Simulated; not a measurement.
Run report: MgO, single-point calculation

MgO (P6₃mc, 4 atoms in the cell), computed with DFT PBEsol, scalar-relativistic, plane waves, PAW, PAW set soft_1, no spin polarisation.

The structure derives from a Materials Project entry. Figures and captions count atoms from 1; the log counts them from 0 in places.

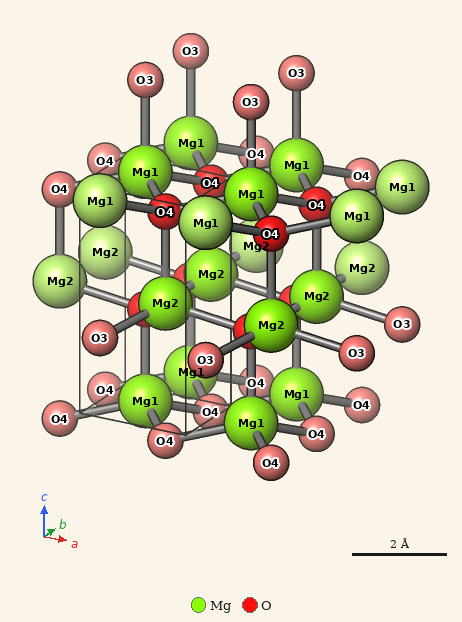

The structure as given in the input (ball-and-stick view of the cell of the calculation, repeated 2 × 2 × 1, seen slightly off an axis; neighbours outside the cell are drawn fainter; atoms are numbered from 1 in the order of the input). An atom can appear more than once, as a periodic image. Near neighbours in the periodic cell (some may lie outside the picture): Mg has 4 O at 1.97 to 1.99 Å; O has 4 Mg at 1.97 to 1.99 Å.

Results in brief

- outcome: converged
- space group (tolerance 0.01 Å): P6₃mc (186)
- electrons treated: 32
- free energy: −4951.2885 eV
- Fermi energy: 6.561 eV
- gap on the k-point mesh: 3.35 eV
- pressure: 0.37 GPa
- largest force (length of the vector): 0.008 eV/Å
- hardware: 2 threads of Intel Xeon @ 2.50GHz (Skylake/Cascade Lake), 32 GiB of memory available, shared host
- wall time: 3.5 s (CPU time 4.2 s)
- peak memory: 0.38 GiB

Remarks

Warnings of the run: the PAW datasets were made with another functional.

Input
```yaml
crystal:
  lattice:
    - [3.3077869865, 0.0, 0.0]
    - [-1.6538934933, 2.8646275606, 0.0]
    - [0.0, 0.0, 4.98288167]
  atoms:
    - { symbol: Mg, position: [0.33333333, 0.66666667, 0.00215974] }
    - { symbol: Mg, position: [0.66666667, 0.33333333, 0.50215974] }
    - { symbol: O, position: [0.33333333, 0.66666667, 0.40244026] }
    - { symbol: O, position: [0.66666667, 0.33333333, 0.90244026] }
basis:
  ecutwfc: 520.0
kpoints:
  mp_grid: { grid: [6, 6, 4] }
hamiltonian:
  xc: pbesol
  pseudopotentials: { kind: paw, paw: { folder: soft_1 } }
scf:
  occupations: { method: gaussian, width: 0.1 }
output:
  forces: true
  stress: true
  eigenvalues: true
```

Launched with:
```bash
dft run input.yaml --threads 2 --pin off --max-ram 4096MiB --backend cpu --events-out ev --progress --plain --runs-dir out
```

What the program printed
```
Warning: [file] the record states the generating functional pbe (its physics header spells it `PBE`), which answers neither for hamiltonian.xc's functional nor for the pbesol family's — results may be inconsistent (PPs are generated against a specific XC)
Warning: [file] the record states the generating functional pbe (its physics header spells it `PBE`), which answers neither for hamiltonian.xc's functional nor for the pbesol family's — results may be inconsistent (PPs are generated against a specific XC)
Engine: dft, x86_64-unknown-linux-gnu
Pseudopotentials: kind: paw
Pseudopotential: Mg, paw, valence charge 10, recommended cutoff 420 eV (normal), [file]
Pseudopotential: O, paw, valence charge 6, recommended cutoff 420 eV (normal), [file]
Functional definition: PBEsol
  exchange = pbesol_x
  correlation = pbesol_c
Crystal: 4 atoms, lattice volume = 47.216 Å³
Basis set: ecut = 520 eV, 1303 PW (Γ), exchange–correlation on 50×50×80 points (8 copies of the dense FFT grid, shifted against one another)
Bands: 20, of which v1, the nominal top of the filled ones, is band 16 counted from 1 (15 counted from 0)
Symmetry: 12 space group operations
Space group: P63mc (ITA 186), of the structure as read, at distance tolerance 3.6e-5 Å
k-points: 21 of 144 (time reversal used)
Non-local potential: Mg, projectors of the file, l = 0: 3, l = 1: 2, l = 2: 1
Non-local potential: O, projectors of the file, l = 0: 2, l = 1: 2, l = 2: 1
PAW form: soft (Blöchl's): semilocal exchange-correlation on the pseudo side does not see the compensation charge
PAW frozen core: Mg, regenerated for the run's functional, and the local potential with it (the file was generated under x = pbe(κ = 0.804, μ = 0.2195149727645171), c = pbe(β = 0.06672455060314922))
PAW frozen core: O, regenerated for the run's functional, and the local potential with it (the file was generated under x = pbe(κ = 0.804, μ = 0.2195149727645171), c = pbe(β = 0.06672455060314922))
PAW one-centre angular grid: Mg, 110 points (default); XC on 64 Gauss nodes
PAW one-centre angular grid: O, 110 points (default); XC on 64 Gauss nodes
Initial density: superposition of atomic densities (chi_scale 0.1, normalization cell, long waves kept (reshape's long-wave potential 0.00 eV rms))
Initial wavefunctions: pseudopotential atomic-orbital guess
Functional: x = pbesol(κ = 0.804, μ = 0.12345679012345678), c = pbesol(β = 0.046)
SCF iter   1: F=—  HF=-4951.598364 eV  |F-HF|=—  |Δ(HF+E_count)|=         —  Δρ=6.74e-2  dr2=1.65e0  ethr=3.10e-3  ⟨swp⟩=5.3  Hψ=2064  notcnv=0
preconditioner: auto → Resta (q_TF=auto, 2.557 Å⁻¹)  ε∞=3.3  [insulator: Δε(μ)=3.485 eV  Ē_g=14.196 eV  σ=0.100 eV  W_gap=1.00  n_scr=22 (ndim 8)  ℏωp=21.6 eV  f_vac=0.000  D(μ)=0.00/eV (n_scr^D=0)  ε∞_Penn≈3.3]
SCF iter   2: F=—  HF=-4951.324617 eV  |F-HF|=—  |Δ(HF+E_count)|=   2.74e-1  Δρ=3.56e-2  dr2=5.18e-1  ethr=3.10e-3  ⟨swp⟩=3.0  Hψ=890  notcnv=0
SCF iter   3: F=—  HF=-4951.288693 eV  |F-HF|=—  |Δ(HF+E_count)|=   3.59e-2  Δρ=7.14e-3  dr2=3.46e-2  ethr=1.62e-3  ⟨swp⟩=3.0  Hψ=787  notcnv=0
SCF iter   4: F=—  HF=-4951.288873 eV  |F-HF|=—  |Δ(HF+E_count)|=   1.80e-4  Δρ=4.52e-3  dr2=6.52e-3  ethr=1.08e-4  ⟨swp⟩=2.0  Hψ=663  notcnv=0
SCF iter   5: F=—  HF=-4951.287979 eV  |F-HF|=—  |Δ(HF+E_count)|=   8.94e-4  Δρ=1.09e-3  dr2=3.85e-4  ethr=2.04e-5  ⟨swp⟩=2.0  Hψ=571  notcnv=0
SCF iter   6: F=—  HF=-4951.288455 eV  |F-HF|=—  |Δ(HF+E_count)|=   4.77e-4  Δρ=1.18e-4  dr2=5.96e-6  ethr=1.20e-6  ⟨swp⟩=2.0  Hψ=542  notcnv=0
SCF iter   7: F=—  HF=-4951.288492 eV  |F-HF|=—  |Δ(HF+E_count)|=   3.69e-5  Δρ=1.66e-5  dr2=1.38e-7  ethr=1.86e-8  ⟨swp⟩=2.2  Hψ=594  notcnv=0
SCF iter   8: F=-4951.288492 eV  HF=-4951.288492 eV  |F-HF|=2.13e-9  |Δ(HF+E_count)|=   9.99e-8  Δρ=3.31e-6  dr2=4.36e-9  ethr=3.13e-10  ⟨swp⟩=5.4  Hψ=1922  notcnv=0
SCF 1 converged in 8 iterations: F = -4951.288492 eV  dr2 = 4.36e-9
  greatest PAW one-centre occupation: 1.000 electrons in one spin orbital (limit 2), on the Mg atom at site 1 (counted from 0), in its partial waves of l = 0
```

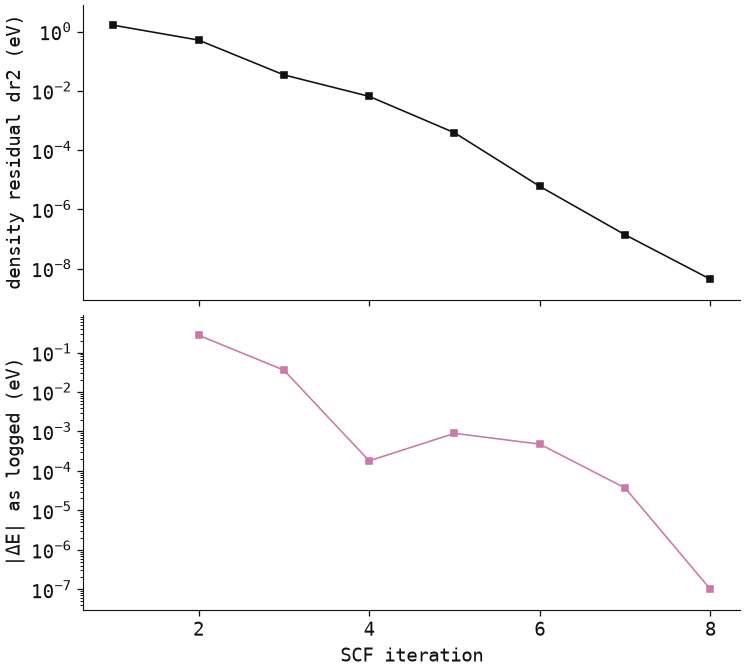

Convergence of the self-consistent field: density residual dr2 and size of the energy change against the SCF iteration. The residual falls at every step.

```
SCF converged after 8 iterations
Free energy (F): -4951.288492 eV
Harris-Foulkes:  -4951.288492 eV  (|F-HF|=2.13e-9)
Internal energy: -4951.288492 eV  (E = F + TS)
E sigma→0 (E₀):  -4951.288492 eV
Fermi energy:    6.561259 eV
--- Per-component energies (eV) ---
  E_band       = -669.972631
  E_kinetic    = 482.312085
  E_local      = -3908.514824  (includes V_loc(G=0)·N_el)
  E_nonlocal   = 495.949757
  E_hartree    = 1341.030619
  E_xc         = -197.099996
  E_vxc        = -253.759238  (∫ρ·V_xc dr)
  E_paw        = -892.182096  (= ΣΔE_a)
  E_vpaw       = -168.023630  (= ΣTr[D̂ρ^β])
  E_aug_tail   = 0.000427  (compensation charges beyond the density's cutoff)
  E_ewald      = -2272.972765
  E_core_change = 0.188300  (= ΣΔE_core)
  E_smearing   = -0.000000  (= −TS)
  E_closure    = -0.000000  (closes the sum)
  Σ components = -4951.288492   (vs F -4951.288492, Δ=0.00e0)
--- Forces (eV/Å), atoms counted from 1 ---
  atom   1  Mg    -0.00000000     0.00000000     0.00772041
  atom   2  Mg    -0.00000000    -0.00000000     0.00772041
  atom   3  O      0.00000000     0.00000000    -0.00774503
  atom   4  O      0.00000000    -0.00000000    -0.00774503
  max |Σ_I F_I| component: 4.92e-5 eV/Å
--- Stress (GPa, compression-positive) ---
        0.364829      -0.000000      -0.000000
       -0.000000       0.364829      -0.000000
       -0.000000      -0.000000       0.373035
  P = ⅓ Tr σ = 0.3676 GPa (3.676 kbar)
--- Band table (eV; the first three rows and the last of 21) ---
  k-point 0: bands = ["-66.5438", "-66.5392", "-33.5405", "-33.4903", "-33.4837", "-33.4837", "-33.4746", "-33.4746", "-11.3008", "-10.4554", "1.5697", "4.0984", "4.0984", "4.4403", "4.4403", "4.8866", "8.2359", "13.2964", "15.0999", "18.8545"]
  k-point 1: bands = ["-66.5432", "-66.5399", "-33.5332", "-33.4978", "-33.4824", "-33.4824", "-33.4759", "-33.4759", "-11.1838", "-10.5867", "1.9050", "4.0926", "4.1466", "4.1466", "4.3883", "4.3883", "9.1390", "12.3572", "16.1008", "18.9063"]
  k-point 2: bands = ["-66.5415", "-66.5415", "-33.5156", "-33.5156", "-33.4792", "-33.4792", "-33.4792", "-33.4792", "-10.8923", "-10.8923", "2.8324", "2.8324", "4.2655", "4.2655", "4.2655", "4.2655", "10.7644", "10.7644", "17.9786", "17.9786"]
  k-point 20: bands = ["-66.5398", "-66.5398", "-33.5253", "-33.5253", "-33.4944", "-33.4944", "-33.4893", "-33.4893", "-10.4257", "-10.4257", "2.2166", "2.2166", "2.7454", "2.7454", "4.4981", "4.4981", "13.2025", "13.2025", "14.6864", "14.6864"]
```
